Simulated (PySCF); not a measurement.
**HCN (hydrogen cyanide), step by step**

Wanted: a geometry optimisation (HF/pcJ-1), then the harmonic vibrations, then a single-point energy (CCSD(T)/TZP), then the vertical excitations (ADC(2)/Roos-DZ) of HCN (hydrogen cyanide). Input form: a Python script.

The results are computed with PySCF 2.14.0.

**What was measured.**

From NIST CCCBDB, for the gas: dipole moment 2.98 D.

The runs below are set against these values where they give the same quantity.

### 1 The system as given

HCN: 3 atoms, total charge 0, spin state singlet. As SMILES, `C#N`. All atoms were displaced at random from a relaxed shape. The run starts from this shape.

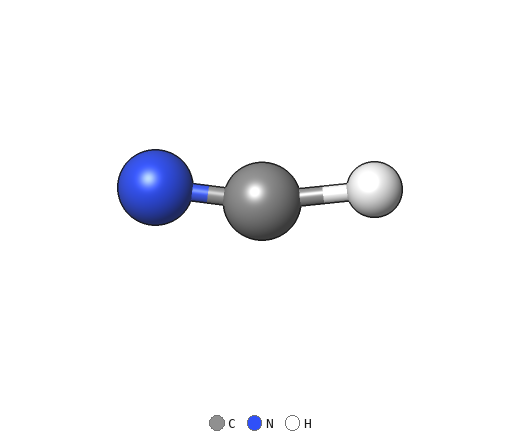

Viewed from a chosen angle; carbon grey, nitrogen blue, hydrogen white.

### 2 A structure relaxation at HF/pcJ-1 (density fitting with aug-cc-pvtz-jkfit) (run 1)

job.py reads:

```python
# C#N
from pyscf import gto, scf
from pyscf.geomopt.geometric_solver import kernel as optimise

molecule = gto.M(
    atom=[
    ('C', (0.051618, 0.019165, 0.010099)),
    ('N', (0.213630, 1.092393, 0.334700)),
    ('H', (-0.231772, -1.135101, -0.076887)),
],
    max_memory=1860,
    verbose=3,
    basis='pcj-1',
    charge=0,
)

mf = scf.RHF(molecule)
mf = mf.density_fit(auxbasis='aug-cc-pvtz-jkfit')
converged, mol_eq = optimise(mf, maxsteps=100, convergence_set='GAU_TIGHT')
print('converged:', converged)
print(mol_eq.tostring())

mf.reset(mol_eq)
molecule = mol_eq
mf.kernel()
e_tot = mf.e_tot
print('Final energy', e_tot)
```

The run is started by

```
$ OMP_NUM_THREADS=1 python job.py
```

The log of the run:

```text
convergence_set           GAU_TIGHT
[... 20 lines left out ...]
> Convergence Criteria:
[... 15 lines left out ...]
WARN: Mole.unit (angstrom) is changed to Bohr
[... 9 lines left out ...]
Step    0 : Gradient = 6.144e-02/7.860e-02 (rms/max) Energy = -92.8608681348
[... 25 lines left out ...]
converged SCF energy = -92.8742758042171
[... 33 lines left out ...]
converged SCF energy = -92.8744926309981
[... 26 lines left out ...]
Converged! =D
[... 1 line left out ...]
converged: True
C           0.00669185       -0.03024933        0.08513369
N           0.22340502        1.05636049        0.28726361
H          -0.19662087       -1.04965416       -0.10448530
converged SCF energy = -92.874492637824
Final energy -92.87449263782396
```

Wall time 14 s (1 thread of Intel Xeon at 2.50GHz (Skylake/Cascade Lake), shared host); peak memory 0.17 GiB.

The path in brief:

| step | energy from the first frame kept (eV) | largest force (eV/Å) |
| --- | --- | --- |
| 0 | 0.0000 | 4.0418 |
| 1 | -0.3354 | 1.6719 |
| 2 | -0.3648 | 0.4539 |
| 3 | -0.3703 | 0.1453 |
| 4 | -0.3707 | 0.0052 |
| 5 | -0.3707 | 0.0003 |

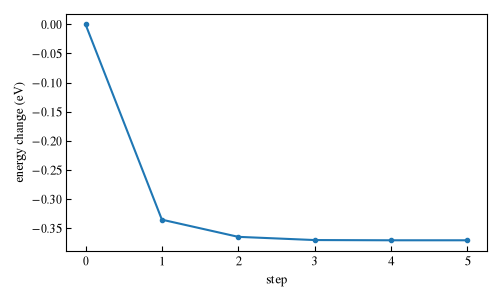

Energy along the run.

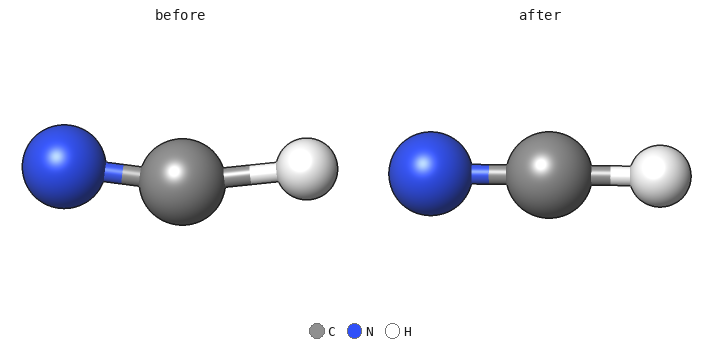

Before and after, at one scale.

After the run. Bond lengths: C1–N2 1.126 Å, C1–H3 1.057 Å. Angles: N2–C1–H3 180.0°.

### 3 The harmonic vibrations at HF/pcJ-1 (density fitting with aug-cc-pvtz-jkfit) (run 2)

input.py reads:

```python
from pyscf import gto, scf, symm
from pyscf.hessian import thermo

system = gto.M(
    atom=[
    ('C', (0.000000, 0.000000, -0.023220)),
    ('N', (0.000000, 0.000000, 1.103075)),
    ('H', (0.000000, 0.000000, -1.079855)),
],
    verbose=3,
    max_memory=1860,
    basis='pcj-1',
)

calc0 = scf.RHF(system)
calc0 = calc0.density_fit(auxbasis='aug-cc-pvtz-jkfit')
calc0.kernel()

e_final = calc0.e_tot
print('E(%s) = %.9f' % ('HF', e_final))
hess = calc0.Hessian().kernel()
modes = thermo.harmonic_analysis(system, hess)
thermo.dump_normal_mode(system, modes)
symm.geom.TOLERANCE = 1e-3  # for the symmetry number
th = thermo.thermo(calc0, modes['freq_au'], 1200, 101325)
thermo.dump_thermo(system, th)
```

The run is started by

```
$ OMP_NUM_THREADS=1 python input.py
```

The log of the run:

```text
converged SCF energy = -92.8744926378239
E(HF) = -92.874492638
Mode                                 0                   1                   2
Irrep
Freq [cm^-1]                      889.4967            889.4967           2413.5792
Reduced mass [au]                   1.3478              1.3478              4.6514
Force const [Dyne/A]                0.6283              0.6283             15.9646
Char temp [K]                    1279.7877           1279.7877           3472.6030
Normal mode                   x     y     z       x     y     z       x     y     z
       0   C                -0.14 -0.01 -0.00   -0.01  0.14  0.00    0.00  0.00 -0.18
       1   N                 0.06  0.00  0.00    0.00 -0.06 -0.00   -0.00 -0.00  0.18
       2   H                 0.85  0.05  0.00    0.05 -0.85  0.00   -0.00 -0.00 -0.39
Mode                                 3
Irrep
Freq [cm^-1]                     3625.4844
Reduced mass [au]                   1.2184
Force const [Dyne/A]                9.4360
Char temp [K]                    5216.2648
Normal mode                   x     y     z
       0   C                -0.00 -0.00  0.12
       1   N                 0.00  0.00 -0.04
       2   H                 0.00  0.00 -0.90
temperature 1200.0000 [K]
pressure 101325.00 [Pa]
Rotational constants [GHz] inf 46.42326 46.42326
Symmetry number 1
Zero-point energy (ZPE) 0.01781 [Eh]   46762.365 [J/mol]
                           tot       elec      trans        rot        vib
Entropy [J/mol/K]       258.202      0.000    178.807     60.604     18.791
Cv [J/mol/K]             42.332      0.000     12.472      8.314     21.546
Cp [J/mol/K]             50.647      0.000     20.786      8.314     21.546
Internal energy [J/mol]                     14966.028   9977.352  60193.857
Internal energy [Eh]   -92.84207  -92.87449
Enthalpy [J/mol]                            24943.380   9977.352  60193.857
Enthalpy [Eh]          -92.83827
Gibbs free energy [J/mol]                  -189624.758 -62747.444  37644.760
Gibbs free energy [Eh] -92.95628
```

It took 18 s on 1 thread of Intel Xeon at 2.50GHz (Skylake/Cascade Lake), shared host; peak memory 0.29 GiB.

### 4 The energy at CCSD(T)/TZP (run 3)

job.py reads:

```python
# C#N
from pyscf import gto, scf, cc

mol = gto.Mole()
mol.atom = [
    ('C', (0.006692, -0.030249, 0.085134)),
    ('N', (0.223405, 1.056360, 0.287264)),
    ('H', (-0.196621, -1.049654, -0.104485)),
]
mol.basis = 'tzp'
mol.verbose = 4
mol.spin = 0
mol.max_memory = 1860
mol.build()

mf = scf.RHF(mol)
mf.kernel()

mycc = cc.CCSD(mf, frozen=2)
mycc.kernel()
e_t = mycc.ccsd_t()
e_final = mycc.e_tot + e_t
print('E = %.10f Eh' % e_final)
mf.analyze()
```

The run is started by

```
$ OMP_NUM_THREADS=1 python job.py
```

The log of the run:

```text
PySCF version 2.14.0

[... 93 lines left out ...]
MO #1   energy= -15.5877357436239  occ= 2
[... 14 lines left out ...]
MO #16  energy= 0.63708256230738   occ= 0
[... 14 lines left out ...]
MO #31  energy= 1.80268633508772   occ= 0
[... 14 lines left out ...]
MO #46  energy= 3.14080251939061   occ= 0
[... 14 lines left out ...]
MO #61  energy= 5.02915655363339   occ= 0
[... 14 lines left out ...]
MO #76  energy= 51.2585480879807   occ= 0
[... 82 lines left out ...]
Dipole moment(X, Y, Z, Debye): -0.62549, -3.13621, -0.58338
```

Wall time 25 s (1 thread of Intel Xeon at 2.50GHz (Skylake/Cascade Lake), shared host); peak memory 0.27 GiB.

### 5 The vertical excitations at ADC(2)/Roos-DZ (root kind ee) (run 4)

input.py reads:

```python
# C#N
from pyscf import gto, scf, adc

molecule = gto.Mole()
molecule.atom = '''
C    0.006692  -0.030249   0.085134
N    0.223405   1.056360   0.287264
H   -0.196621  -1.049654  -0.104485
'''
molecule.basis = 'roos-dz'
molecule.max_memory = 1860
molecule.verbose = 3
molecule.build()

myscf = scf.RHF(molecule)
myscf.kernel()

myadc = adc.ADC(myscf)
myadc.method = 'adc(2)'

myadc.method_type = 'ee'
e, vec, osc, x = myadc.kernel(nroots=10)

roots = e * 27.211386
print('root  energy (eV)  strength')
for i, (w, f) in enumerate(zip(roots, osc), 1):
    print('%3d %10.4f %10.5f' % (i, w, f))
```

The run is started by

```
$ OMP_NUM_THREADS=1 python input.py
```

The log of the run:

```text
converged SCF energy = -92.9110167130399
MP2 correlation energy of reference state (a.u.) = -0.31602528
root  energy (eV)  strength
  1     8.9170    0.00000
  2     9.2835    0.00000
  3     9.2835    0.00000
  4     9.4317    0.02033
  5     9.4317    0.02033
  6     9.8322    0.00731
  7    10.3038    0.03312
  8    10.3038    0.03312
  9    10.6560    0.10980
 10    11.1438    0.10475
```

Run time: 51 s. Hardware: 1 thread of Intel Xeon at 2.50GHz (Skylake/Cascade Lake), shared host; peak memory 0.32 GiB.

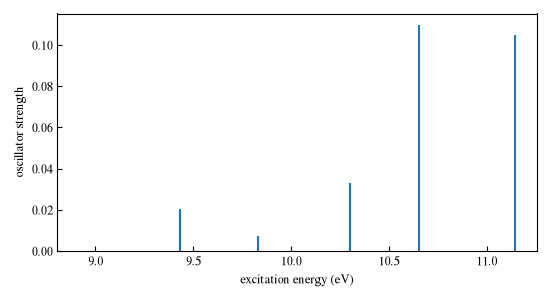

Vertical excitations as sticks.

The roots found:

| excited state | energy (eV) | strength |
| --- | --- | --- |
| 1 | 8.917 | 0.0000 |
| 2 | 9.283 | 0.0000 |
| 3 | 9.283 | 0.0000 |
| 4 | 9.432 | 0.0203 |
| 5 | 9.432 | 0.0203 |
| 6 | 9.832 | 0.0073 |
| 7 | 10.304 | 0.0331 |
| 8 | 10.304 | 0.0331 |
| 9 | 10.656 | 0.1098 |
| 10 | 11.144 | 0.1047 |

### 6 Summary of results

```
                                                                quantity             value
                                run 1, HF/pcJ-1: total energy at the end      -92.87449 Eh
                                          run 1, HF/pcJ-1: dipole moment            3.30 D
                                            run 1, HF/pcJ-1: HOMO energy         -13.78 eV
                                            run 1, HF/pcJ-1: LUMO energy           4.35 eV
                                          run 1, HF/pcJ-1: HOMO–LUMO gap          18.14 eV
                             run 2, HF/pcJ-1: lowest harmonic wavenumber          890 cm⁻¹
                            run 2, HF/pcJ-1: highest harmonic wavenumber         3625 cm⁻¹
                                      run 2, HF/pcJ-1: zero-point energy       46.8 kJ/mol
run 2, HF/pcJ-1: ideal-gas entropy at 1200 K (symmetry number 1 as used)  61.7 cal/(mol K)
                                        run 3, CCSD(T)/TZP: total energy      -93.27185 Eh
                run 3, CCSD(T)/TZP: dipole moment (Hartree–Fock density)            3.25 D
                 run 3, CCSD(T)/TZP: HOMO energy (Hartree–Fock orbitals)         -13.74 eV
                 run 3, CCSD(T)/TZP: LUMO energy (Hartree–Fock orbitals)           4.27 eV
               run 3, CCSD(T)/TZP: HOMO–LUMO gap (Hartree–Fock orbitals)          18.01 eV
         run 3, CCSD(T)/TZP: correlation energy (2 core orbitals frozen)        -362.3 mEh
                                      run 3, CCSD(T)/TZP: (T) correction        -16.97 mEh
                                       run 3, CCSD(T)/TZP: T1 diagnostic             0.014
             run 4, ADC(2)/Roos-DZ: dipole moment (Hartree–Fock density)            3.28 D
              run 4, ADC(2)/Roos-DZ: HOMO energy (Hartree–Fock orbitals)         -13.74 eV
              run 4, ADC(2)/Roos-DZ: LUMO energy (Hartree–Fock orbitals)           1.11 eV
            run 4, ADC(2)/Roos-DZ: HOMO–LUMO gap (Hartree–Fock orbitals)          14.85 eV
                               run 4, ADC(2)/Roos-DZ: correlation energy        -316.0 mEh
                         run 4, ADC(2)/Roos-DZ: lowest excitation energy           8.92 eV
```

In words: The optimisation (run 1, HF/pcJ-1) took 5 steps and changed the energy by -0.371 eV. Mulliken charges (run 1, HF/pcJ-1) run from -0.26 on N2 to +0.24 on H3; they depend strongly on the basis. All 4 modes (run 2, HF/pcJ-1) are real, so the shape is a minimum at this level. Mulliken charges (run 2, HF/pcJ-1) run from -0.26 on N2 to +0.24 on H3; they depend strongly on the basis. At HF/pcJ-1: The measured dipole moment is 2.98 D (NIST CCCBDB); the computed value is 0.32 D (11 %) too high. Mulliken charges (run 3, CCSD(T)/TZP) of the mean-field density run from -0.07 on C1 to +0.12 on H3; they depend strongly on the basis.
